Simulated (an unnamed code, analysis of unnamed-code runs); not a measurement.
**V_Al (−1) in a 54-atom cell of AlAs (F-43m)**

Aim: the structure, spin and electronic states of V_Al in AlAs (F-43m) with charge −1. The model is a cell of 54 host atoms with 1 Al taken out.

Main program and level: unnamed code; plane-wave PAW DFT, PBE; relaxation and single points of a defect supercell at fixed charge in a uniform background.

**1. The starting structure**

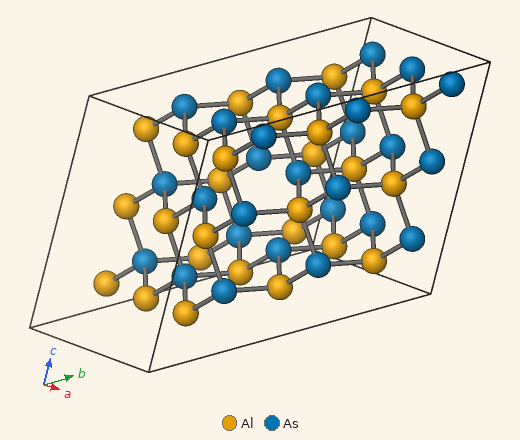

The starting structure, seen slightly off an axis (aluminium orange, arsenic blue).

The cell holds 53 atoms: 26 Al and 27 As. Cell: a = 12.150 Å, b = 12.150 Å, c = 12.150 Å, α = 60.0°, β = 60.0°, γ = 60.0°. It derives from AlAs (space group F-43m). Nearest the centre at fractional (0.333, 0.667, 0.667): As30 at 2.48 Å, As34 at 2.48 Å, As18 at 2.48 Å, As35 at 2.48 Å, Al50 at 4.05 Å, Al46 at 4.05 Å, Al23 at 4.05 Å, Al31 at 4.05 Å. The cell carries charge −1.

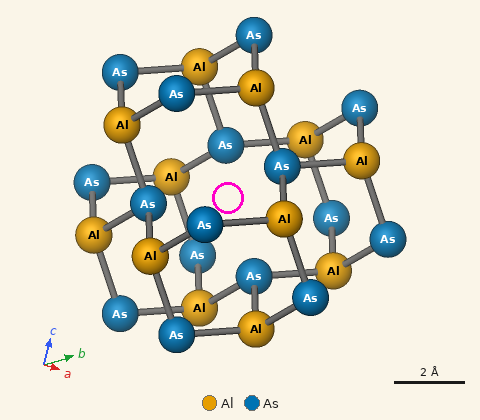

The atoms within 5 Å of the centre. A ring marks the centre wherever it is empty.

Structure file:

```xyz
53
Lattice="0.0000 8.5915 8.5915 8.5915 0.0000 8.5915 8.5915 8.5915 0.0000" Properties=species:S:1:pos:R:3 pbc="T T T"
Al    0.0000    0.0000    0.0000
As    1.4319    1.4319    1.4319
Al    2.8638    2.8638    0.0000
As    4.2957    4.2957    1.4319
Al    5.7276    5.7276    0.0000
As    7.1596    7.1596    1.4319
Al    2.8638    0.0000    2.8638
As    4.2957    1.4319    4.2957
Al    5.7276    2.8638    2.8638
As    7.1596    4.2957    4.2957
Al    8.5915    5.7276    2.8638
As   10.0234    7.1596    4.2957
Al    5.7276    0.0000    5.7276
As    7.1596    1.4319    7.1596
Al    8.5915    2.8638    5.7276
As   10.0234    4.2957    7.1596
Al   11.4553    5.7276    5.7276
As   12.8872    7.1596    7.1596
Al    0.0000    2.8638    2.8638
As    1.4319    4.2957    4.2957
Al    2.8638    5.7276    2.8638
As    4.2957    7.1596    4.2957
Al    5.7276    8.5915    2.8638
As    7.1596   10.0234    4.2957
Al    2.8638    2.8638    5.7276
As    4.2957    4.2957    7.1596
Al    5.7276    5.7276    5.7276
As    7.1596    7.1596    7.1596
Al    8.5915    8.5915    5.7276
As   10.0234   10.0234    7.1596
Al    5.7276    2.8638    8.5915
As    7.1596    4.2957   10.0234
Al    8.5915    5.7276    8.5915
As   10.0234    7.1596   10.0234
As   12.8872   10.0234   10.0234
Al    0.0000    5.7276    5.7276
As    1.4319    7.1596    7.1596
Al    2.8638    8.5915    5.7276
As    4.2957   10.0234    7.1596
Al    5.7276   11.4553    5.7276
As    7.1596   12.8872    7.1596
Al    2.8638    5.7276    8.5915
As    4.2957    7.1596   10.0234
Al    5.7276    8.5915    8.5915
As    7.1596   10.0234   10.0234
Al    8.5915   11.4553    8.5915
As   10.0234   12.8872   10.0234
Al    5.7276    5.7276   11.4553
As    7.1596    7.1596   12.8872
Al    8.5915    8.5915   11.4553
As   10.0234   10.0234   12.8872
Al   11.4553   11.4553   11.4553
As   12.8872   12.8872   12.8872
```

Known beforehand: the electronic dielectric constant, 9.51, and the static one, 11.54, computed on the host (DFPT, PBEsol, on the r2SCAN cell), and a cell off the functional's own equilibrium shifts the ionic part.

The cell's shortest repeat is 12.2 Å.

**2. Relaxing the atoms, PBE**

Random displacements of about 0.05 Å break the site symmetry at the start, so that the relaxation can reach a distorted minimum if there is one. Forces are taken at the zone centre alone. The cell holds 1 electron more than the neutral one, with a uniform background that keeps it neutral on the whole.

Contents of qm1.relax_smeared/input.yaml:

```yaml
crystal:
  lattice:
    - [0.0, 2.86382453, 2.86382453]
    - [2.86382453, 0.0, 2.86382453]
    - [2.86382453, 2.86382453, 0.0]
  atoms:
    - { symbol: Al, position: [0.0, 0.0, 0.0] }
    - { symbol: As, position: [0.25, 0.25, 0.25] }
  supercell: [3, 3, 3]
  defects: [{ vacancy: 34 }]
total_charge: -1
basis:
  ecutwfc: 420
  xc_grid: 2
hamiltonian:
  xc: pbe
  pseudopotentials: { kind: paw, paw: { folder: soft_1 } }
kpoints:
  mp_grid: { grid: [1, 1, 1] }
scf:
  occupations: { method: fermi_dirac, width: 0.01 }
  max_iter: 100
output:
  forces: true
  charged_corrections: { epsilon: 9.51, static_epsilon: 11.54 }
relax:
  f_tol: 0.01
  max_steps: 80
  random_displacement: { amplitude: 0.05, seed: 8928 }
checkpoint:
  write: "../qm1.relax_smeared.run"
  compress: false
  write_wavefunctions: true
  write_every: 100000
```

Run with:

```
> dft run input.yaml --threads 4 --pin off --max-ram 7536MiB --backend cpu --events-out ev --progress --plain --runs-dir out
```

Numbers of over 12 decimals in the logs are rounded to 6 here.

The log of the run:

```text
[... repeated set-up lines and file paths are left out, and long positions are rounded to six places ...]
Engine: dft, aarch64-unknown-linux-gnu
Pseudopotentials: kind: paw
Pseudopotential: Al, paw, valence charge 3, recommended cutoff 420 eV (normal), soft_1/Al.paw
Pseudopotential: As, paw, valence charge 15, recommended cutoff 420 eV (normal), soft_1/As.paw
Functional definition: PBE
  parameter kappa = 0.804
  parameter beta = 0.066725
  exchange = pbe_x(kappa = kappa, mu = beta*pi^2/3)
  correlation = pbe_c(beta = beta)
Crystal: 53 atoms, lattice volume = 1268.332 Å³
Basis set: ecut = 420 eV, 24933 PW (Γ), exchange–correlation on 180×180×180 points (8 copies of the dense FFT grid, shifted against one another)
Bands: 295, of which v1, the nominal top of the filled ones, is band 242 counted from 1 (241 counted from 0)
Symmetry: 1 space group operations
k-points: 1
Non-local potential: Al, projectors of the file, l = 0: 2, l = 1: 2, l = 2: 1
Non-local potential: As, projectors of the file, l = 0: 2, l = 1: 2, l = 2: 3, l = 3: 1
PAW form: soft (Blöchl's): semilocal exchange-correlation on the pseudo side does not see the compensation charge
PAW one-centre angular grid: Al, 110 points (default); XC on 64 Gauss nodes
PAW one-centre angular grid: As, 590 points (default); XC on 64 Gauss nodes
Initial density: superposition of atomic densities (chi_scale 0.1, normalization cell, long waves kept (reshape's long-wave potential 0.05 eV rms))
Initial wavefunctions: pseudopotential atomic-orbital guess
Functional: x = pbe(κ = 0.804, μ = 0.219515), c = pbe(β = 0.066725)
SCF iter   1: F=—  HF=-145099.487296 eV  |F-HF|=—  |Δ(HF+E_count)|=         —  Δρ=3.80e-2  dr2=2.13e1  ethr=3.10e-3  ⟨swp⟩=5.0  Hψ=1032  notcnv=0  defer=37
preconditioner: auto → Resta (q_TF=auto, 2.324 Å⁻¹)  ε∞=4.6  [insulator: Δε(μ)=0.048 eV  Ē_g=8.008 eV  σ=0.010 eV  W_gap=0.84  n_scr=282 (ndim 8)  ℏωp=15.3 eV  f_vac=0.000  D(μ)=31.60/eV (n_scr^D=180)  ε∞_Penn≈4.6]
SCF iter   2: F=—  HF=-145097.213742 eV  |F-HF|=—  |Δ(HF+E_count)|=    2.27e0  Δρ=2.36e-2  dr2=8.69e0  ethr=3.10e-3  ⟨swp⟩=2.0  Hψ=346  notcnv=0  defer=44
SCF iter   3: F=—  HF=-145096.410189 eV  |F-HF|=—  |Δ(HF+E_count)|=   8.04e-1  Δρ=1.31e-2  dr2=5.19e0  ethr=1.80e-3  ⟨swp⟩=2.0  Hψ=339  notcnv=0  defer=45
SCF iter   4: F=—  HF=-145096.038362 eV  |F-HF|=—  |Δ(HF+E_count)|=   3.72e-1  Δρ=6.07e-3  dr2=1.37e0  ethr=1.07e-3  ⟨swp⟩=3.0  Hψ=374  notcnv=0  defer=45
SCF iter   5: F=—  HF=-145096.018925 eV  |F-HF|=—  |Δ(HF+E_count)|=   1.94e-2  Δρ=5.88e-3  dr2=1.60e0  ethr=2.84e-4  ⟨swp⟩=1.0  Hψ=340  notcnv=0  defer=45
SCF iter   6: F=—  HF=-145096.042451 eV  |F-HF|=—  |Δ(HF+E_count)|=   2.35e-2  Δρ=4.35e-3  dr2=9.02e-1  ethr=2.84e-4  ⟨swp⟩=2.0  Hψ=255  notcnv=0  defer=45
SCF iter   7: F=—  HF=-145096.043973 eV  |F-HF|=—  |Δ(HF+E_count)|=   1.52e-3  Δρ=3.66e-3  dr2=7.00e-1  ethr=1.86e-4  ⟨swp⟩=2.0  Hψ=275  notcnv=0  defer=45
SCF iter   8: F=—  HF=-145096.024708 eV  |F-HF|=—  |Δ(HF+E_count)|=   1.93e-2  Δρ=9.20e-4  dr2=3.18e-2  ethr=1.45e-4  ⟨swp⟩=1.0  Hψ=250  notcnv=0  defer=45
SCF iter   9: F=—  HF=-145096.027755 eV  |F-HF|=—  |Δ(HF+E_count)|=   3.05e-3  Δρ=2.03e-3  dr2=2.16e-1  ethr=6.57e-6  ⟨swp⟩=3.0  Hψ=386  notcnv=0  defer=45
SCF iter  10: F=—  HF=-145096.025562 eV  |F-HF|=—  |Δ(HF+E_count)|=   2.19e-3  Δρ=1.12e-3  dr2=6.63e-2  ethr=6.57e-6  ⟨swp⟩=2.0  Hψ=255  notcnv=0  defer=45
SCF iter  11: F=—  HF=-145096.024663 eV  |F-HF|=—  |Δ(HF+E_count)|=   8.99e-4  Δρ=4.01e-4  dr2=7.88e-3  ethr=6.57e-6  ⟨swp⟩=1.0  Hψ=250  notcnv=0  defer=45
SCF iter  12: F=—  HF=-145096.024607 eV  |F-HF|=—  |Δ(HF+E_count)|=   5.56e-5  Δρ=1.94e-4  dr2=1.94e-3  ethr=1.63e-6  ⟨swp⟩=1.0  Hψ=250  notcnv=0  defer=45
SCF iter  13: F=—  HF=-145096.024805 eV  |F-HF|=—  |Δ(HF+E_count)|=   1.98e-4  Δρ=1.77e-4  dr2=1.69e-3  ethr=4.01e-7  ⟨swp⟩=1.0  Hψ=295  notcnv=0  defer=45
SCF iter  14: F=—  HF=-145096.024785 eV  |F-HF|=—  |Δ(HF+E_count)|=   2.03e-5  Δρ=7.55e-5  dr2=3.05e-4  ethr=3.49e-7  ⟨swp⟩=1.0  Hψ=250  notcnv=0  defer=45
SCF iter  15: F=—  HF=-145096.024781 eV  |F-HF|=—  |Δ(HF+E_count)|=   4.18e-6  Δρ=8.23e-6  dr2=3.56e-6  ethr=6.29e-8  ⟨swp⟩=1.0  Hψ=250  notcnv=0  defer=45
SCF iter  16: F=-145096.024781 eV  HF=-145096.024781 eV  |F-HF|=3.33e-7  |Δ(HF+E_count)|=   1.36e-7  Δρ=3.16e-6  dr2=4.27e-7  ethr=5.17e-10  ⟨swp⟩=3.0  Hψ=785  notcnv=0
SCF 1 converged in 16 iterations: F = -145096.024781 eV  dr2 = 4.27e-7
  greatest PAW one-centre occupation: 0.999 electrons in one spin orbital (limit 2), on the As atom at site 34 (counted from 0), in its partial waves of l = 2
relax step   1: F+E_penalty+E_count = -145096.02478055 eV  Δ(F+E_penalty+E_count) = +0.000e0 eV  max|allowed force component| = 9.225e-1 eV/Å  Δτ_max = 0.0000 Å  (16 SCF iters, dr2 threshold 2.50e-6 eV, accepted)
[... the SCF cycles and remarks between the steps are left out from here to the last step ...]
relax step   2: F+E_penalty+E_count = -145096.65374964 eV  Δ(F+E_penalty+E_count) = -6.290e-1 eV  max|allowed force component| = 2.714e-1 eV/Å  Δτ_max = 0.0973 Å  (17 SCF iters, dr2 threshold 5.32e-5 eV, accepted)
relax step   3: F+E_penalty+E_count = -145096.69860598 eV  Δ(F+E_penalty+E_count) = -4.486e-2 eV  max|allowed force component| = 3.934e-2 eV/Å  Δτ_max = 0.0433 Å  (17 SCF iters, dr2 threshold 4.60e-6 eV, accepted)
relax step   4: F+E_penalty+E_count = -145096.70002360 eV  Δ(F+E_penalty+E_count) = -1.418e-3 eV  max|allowed force component| = 1.416e-2 eV/Å  Δτ_max = 0.0113 Å  (19 SCF iters, accepted)
SCF iter   1: F=—  HF=-145096.704674 eV  |F-HF|=—  |Δ(HF+E_count)|=         —  Δρ=2.24e-3  dr2=2.64e-1  ethr=1.11e-4  ⟨swp⟩=5.0  Hψ=581  notcnv=0  defer=14
SCF iter   2: F=—  HF=-145096.703796 eV  |F-HF|=—  |Δ(HF+E_count)|=   8.78e-4  Δρ=1.20e-3  dr2=8.54e-2  ethr=5.45e-5  ⟨swp⟩=1.0  Hψ=340  notcnv=0  defer=35
SCF iter   3: F=—  HF=-145096.700627 eV  |F-HF|=—  |Δ(HF+E_count)|=   3.17e-3  Δρ=6.54e-4  dr2=2.21e-2  ethr=1.76e-5  ⟨swp⟩=2.0  Hψ=283  notcnv=0  defer=45
SCF iter   4: F=—  HF=-145096.700521 eV  |F-HF|=—  |Δ(HF+E_count)|=   1.06e-4  Δρ=3.30e-4  dr2=5.00e-3  ethr=4.57e-6  ⟨swp⟩=2.0  Hψ=251  notcnv=0  defer=45
SCF iter   5: F=—  HF=-145096.700364 eV  |F-HF|=—  |Δ(HF+E_count)|=   1.57e-4  Δρ=1.55e-4  dr2=1.33e-3  ethr=1.03e-6  ⟨swp⟩=2.0  Hψ=378  notcnv=0  defer=45
SCF iter   6: F=—  HF=-145096.700346 eV  |F-HF|=—  |Δ(HF+E_count)|=   1.86e-5  Δρ=1.15e-4  dr2=6.08e-4  ethr=2.74e-7  ⟨swp⟩=1.0  Hψ=250  notcnv=0  defer=45
SCF iter   7: F=—  HF=-145096.700367 eV  |F-HF|=—  |Δ(HF+E_count)|=   2.17e-5  Δρ=1.10e-4  dr2=4.69e-4  ethr=1.26e-7  ⟨swp⟩=1.0  Hψ=250  notcnv=0  defer=45
SCF iter   8: F=—  HF=-145096.700347 eV  |F-HF|=—  |Δ(HF+E_count)|=   2.03e-5  Δρ=6.04e-5  dr2=1.73e-4  ethr=9.68e-8  ⟨swp⟩=2.0  Hψ=251  notcnv=0  defer=45
SCF iter   9: F=—  HF=-145096.700324 eV  |F-HF|=—  |Δ(HF+E_count)|=   2.27e-5  Δρ=7.46e-5  dr2=2.46e-4  ethr=3.58e-8  ⟨swp⟩=2.0  Hψ=251  notcnv=0  defer=45
SCF iter  10: F=—  HF=-145096.700312 eV  |F-HF|=—  |Δ(HF+E_count)|=   1.28e-5  Δρ=4.05e-5  dr2=1.04e-4  ethr=3.58e-8  ⟨swp⟩=2.0  Hψ=332  notcnv=0  defer=45
SCF iter  11: F=—  HF=-145096.700326 eV  |F-HF|=—  |Δ(HF+E_count)|=   1.42e-5  Δρ=3.10e-5  dr2=5.09e-5  ethr=2.16e-8  ⟨swp⟩=2.0  Hψ=281  notcnv=0  defer=45
SCF iter  12: F=—  HF=-145096.700406 eV  |F-HF|=—  |Δ(HF+E_count)|=   8.05e-5  Δρ=2.33e-5  dr2=2.04e-5  ethr=1.05e-8  ⟨swp⟩=2.0  Hψ=282  notcnv=0  defer=45
SCF iter  13: F=—  HF=-145096.700405 eV  |F-HF|=—  |Δ(HF+E_count)|=   1.68e-6  Δρ=2.04e-5  dr2=1.69e-5  ethr=4.22e-9  ⟨swp⟩=2.0  Hψ=306  notcnv=0  defer=45
SCF iter  14: F=—  HF=-145096.700403 eV  |F-HF|=—  |Δ(HF+E_count)|=   1.07e-6  Δρ=1.76e-5  dr2=1.31e-5  ethr=3.48e-9  ⟨swp⟩=2.0  Hψ=331  notcnv=0  defer=45
SCF iter  15: F=—  HF=-145096.700402 eV  |F-HF|=—  |Δ(HF+E_count)|=   1.93e-6  Δρ=7.29e-6  dr2=2.51e-6  ethr=2.71e-9  ⟨swp⟩=2.0  Hψ=354  notcnv=0  defer=45
SCF iter  16: F=—  HF=-145096.700402 eV  |F-HF|=—  |Δ(HF+E_count)|=   5.65e-8  Δρ=3.90e-6  dr2=8.10e-7  ethr=5.19e-10  ⟨swp⟩=2.0  Hψ=327  notcnv=0  defer=45
SCF iter  17: F=—  HF=-145096.700402 eV  |F-HF|=—  |Δ(HF+E_count)|=   1.32e-8  Δρ=2.76e-6  dr2=4.22e-7  ethr=1.67e-10  ⟨swp⟩=2.0  Hψ=328  notcnv=0  defer=45
SCF iter  18: F=—  HF=-145096.700402 eV  |F-HF|=—  |Δ(HF+E_count)|=   1.07e-8  Δρ=2.58e-6  dr2=3.73e-7  ethr=8.72e-11  ⟨swp⟩=1.0  Hψ=250  notcnv=0  defer=45
SCF iter  19: F=—  HF=-145096.700402 eV  |F-HF|=—  |Δ(HF+E_count)|=   1.23e-8  Δρ=2.23e-6  dr2=2.92e-7  ethr=7.71e-11  ⟨swp⟩=1.0  Hψ=250  notcnv=0  defer=45
SCF iter  20: F=—  HF=-145096.700402 eV  |F-HF|=—  |Δ(HF+E_count)|=   2.63e-8  Δρ=1.86e-6  dr2=2.03e-7  ethr=6.03e-11  ⟨swp⟩=2.0  Hψ=297  notcnv=0  defer=45
SCF iter  21: F=—  HF=-145096.700402 eV  |F-HF|=—  |Δ(HF+E_count)|=   4.69e-9  Δρ=1.54e-6  dr2=1.41e-7  ethr=4.19e-11  ⟨swp⟩=1.0  Hψ=250  notcnv=0  defer=45
SCF iter  22: F=-145096.700401 eV  HF=-145096.700402 eV  |F-HF|=7.44e-8  |Δ(HF+E_count)|=   1.46e-8  Δρ=1.33e-6  dr2=8.80e-8  ethr=2.07e-11  ⟨swp⟩=3.0  Hψ=765  notcnv=0
SCF 5 converged in 22 iterations: F = -145096.700401 eV  dr2 = 8.80e-8
relax step   5: F+E_penalty+E_count = -145096.70040145 eV  Δ(F+E_penalty+E_count) = -3.778e-4 eV  max|allowed force component| = 3.211e-3 eV/Å  Δτ_max = 0.0197 Å  (22 SCF iters, accepted)
NSCF: frozen V_eff on 1 k-points
the band table was solved once a step of the walk had ended and its energy, with any forces and stress, was formed, with the checks that follow a solve (1082 applications of the Hamiltonian). They found nothing against the state; [...]
SCF converged after 22 iterations
Free energy (F): -145096.700401 eV
Harris-Foulkes:  -145096.700402 eV  (|F-HF|=7.44e-8)
Internal energy: -145096.662215 eV  (E = F + TS)
E sigma→0 (E₀):  -145096.681308 eV
Entropy (-TS):   -0.038186 eV (-0.720 meV/atom)
Fermi energy:    6.157038 eV
--- Per-component energies (eV) ---
  E_band       = -7472.620827
  E_kinetic    = 3255.555665
  E_local      = -65214.269486  (includes V_loc(G=0)·N_el)
  E_nonlocal   = -10361.604215
  E_hartree    = 35368.669020
  E_xc         = -2887.036058
  E_vxc        = -2757.766531  (∫ρ·V_xc dr)
  E_paw        = -66573.204402  (= ΣΔE_a)
  E_vpaw       = -3131.882522  (= ΣTr[D̂ρ^β])
  E_aug_tail   = -0.000160  (compensation charges beyond the density's cutoff)
  E_ewald      = -38684.772580
  E_smearing   = -0.038186  (= −TS)
  E_closure    = -0.000000  (closes the sum)
  E_deformation_potential = -12.048136  (in the stress; not in F)
  Σ components = -145096.700401   (vs F -145096.700401, Δ=0.00e0)
--- Forces (eV/Å), atoms counted from 1 ---
  atom   1  Al    -0.00066949    -0.00036095     0.00046990
  atom   2  As     0.00045426     0.00024840    -0.00006329
  [... 2 atoms left out ...]
  atom   5  Al     0.00003165    -0.00050369    -0.00024352
  [... 12 atoms left out ...]
  atom  18  As    -0.00022355    -0.00012939    -0.00069969
  [... 4 atoms left out ...]
  atom  23  Al     0.00079941     0.00321070     0.00082704
  [... 1 atom left out ...]
  atom  25  Al     0.00074123     0.00030682     0.00012388
  [... 4 atoms left out ...]
  atom  30  As     0.00038702    -0.00048098     0.00144211
  atom  31  Al    -0.00091161    -0.00007382     0.00084048
  [... 2 atoms left out ...]
  atom  34  As    -0.00014791    -0.00055356    -0.00021581
  atom  35  As    -0.00143657    -0.00083794    -0.00112315
  [... 10 atoms left out ...]
  atom  46  Al     0.00008304     0.00079505    -0.00132524
  [... 5 atoms left out ...]
  atom  52  Al     0.00109205     0.00035599    -0.00083368
  [... 1 atom left out ...]
  max |Σ_I F_I| component: 2.97e-6 eV/Å
--- Charged-cell corrections in eV (Makov–Payne, q = -1.000 e, ε = 11.540) ---
  F (periodic)     = -145096.700401  (uncorrected; the corrections below are reported, never added to it)
  E_corr1          = +0.166473  (monopole, q²α_M/2εL)
  F Makov-Payne    = -145096.533928  (F + E_corr1; no measured alignment; for a localised charge, not one spread in a band: unchecked)
  no potential alignment in this run, which stands beside a crystal: run the host's input off dft write-host-input, and read the two finished runs by dft place-levels (neither reads a slab, a wire or a sheet, whose cell leaves a vacuum)
--- Band table (eV) ---
  k-point 0: bands = ["-28.6914", "-28.6899", "-28.6893", "-28.6888", [... 287 left out ...] "10.6145", "11.0736", "11.0739", "11.0743"]
--- Relaxed structure (5 steps of the walk, 5 accepted, 0 SCFs on fresh bases) ---
  F+E_penalty+E_count = -145096.70040145 eV   max|allowed force component| = 3.211e-3 eV/Å
  atoms:
    - { symbol: Al, position: [0.001249, -0.000954, -0.000863] }
    - { symbol: As, position: [0.083791, 0.083122, 0.083174] }
    [... 2 atoms left out ...]
    - { symbol: Al, position: [0.001641, -0.004393, 0.668012] }
    [... 12 atoms left out ...]
    - { symbol: As, position: [0.083499, 0.749892, 0.750032] }
    [... 4 atoms left out ...]
    - { symbol: Al, position: [0.335318, -0.004061, 0.667890] }
    [... 1 atom left out ...]
    - { symbol: Al, position: [0.335380, 0.334003, -0.004105] }
    [... 4 atoms left out ...]
    - { symbol: As, position: [0.417618, 0.415368, 0.750217] }
    - { symbol: Al, position: [0.335326, 0.667876, -0.003932] }
    [... 2 atoms left out ...]
    - { symbol: As, position: [0.417351, 0.749812, 0.416348] }
    - { symbol: As, position: [0.417773, 0.750242, 0.750385] }
    [... 10 atoms left out ...]
    - { symbol: Al, position: [0.663317, 0.334091, 0.667904] }
    [... 5 atoms left out ...]
    - { symbol: Al, position: [0.663463, 0.667901, 0.667884] }
    [... 1 atom left out ...]
```

The job ended after 70 s (4 threads of Arm Neoverse V2, shared host; peak memory 1.6 GiB; 4.4 min of CPU time).

Relaxation path:

```csv
step,energy less that of the first step (eV),largest force component (eV/Å)
1,0.0000,0.9225
2,-0.6290,0.2714
3,-0.6738,0.0393
4,-0.6752,0.0142
5,-0.6756,0.0032
```

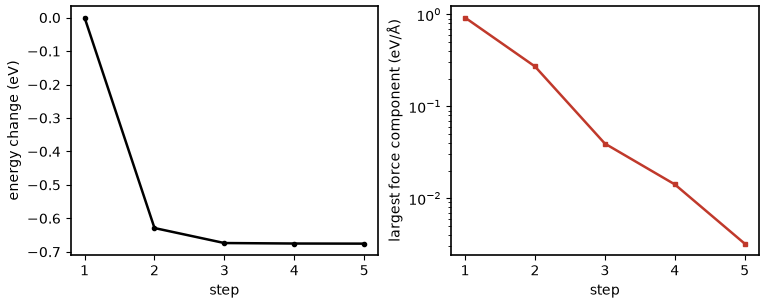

Energy and largest force along the relaxation.

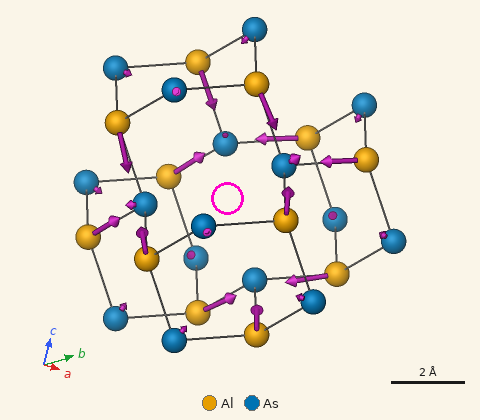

Displacements in the relaxation from the typed sites near the centre, exaggerated, the mean shift taken out; the longest in the cell stands for 0.04 Å. A ring marks the centre wherever it is empty.

The atoms that moved most (Å, from the sites as typed, ahead of the random displacement, the mean shift of all atoms taken out):

```csv
atom,dx,dy,dz,length
Al33,0.023,0.023,0.027,0.042
Al21,-0.027,0.022,-0.023,0.042
Al50,0.022,-0.028,-0.022,0.042
Al17,0.026,0.022,0.023,0.041
Al5,-0.023,0.022,-0.027,0.041
Al13,-0.022,-0.027,0.022,0.041
Al29,0.022,0.025,0.022,0.040
Al25,-0.026,-0.021,0.020,0.039
```

The largest force component ends at 0.0032 eV/Å, within the tolerance of 0.01 eV/Å. The energy fell by 0.68 eV, counted from the randomly displaced start.

The atoms nearest to the centre after the run:

```csv
atom,distance (Å)
As18,2.479
As34,2.483
As30,2.493
As35,2.497
Al17,4.013
Al5,4.013
Al13,4.015
Al33,4.017
Al21,4.017
Al29,4.020
Al23,4.020
Al25,4.021
Al31,4.022
Al50,4.023
Al46,4.025
Al52,4.026
```

(Continued in part 2 of 2.)

[Logs are printed without paths, hosts, clocks, repeated set-up lines and the standing remarks that a program may print on its own settings, such as how far it seeks lower states.]

[Hosts, paths, dates, database ids (printed as entryN), source tags and the programs' standing remarks are cut or masked in the printed files.]

[A defect's name tells the site on which it was built; relaxed atoms can leave that site.]

[For some hosts the program warned that the k-mesh of the response run may be too coarse for force constants and the static dielectric constant; such warnings are not shown here.]
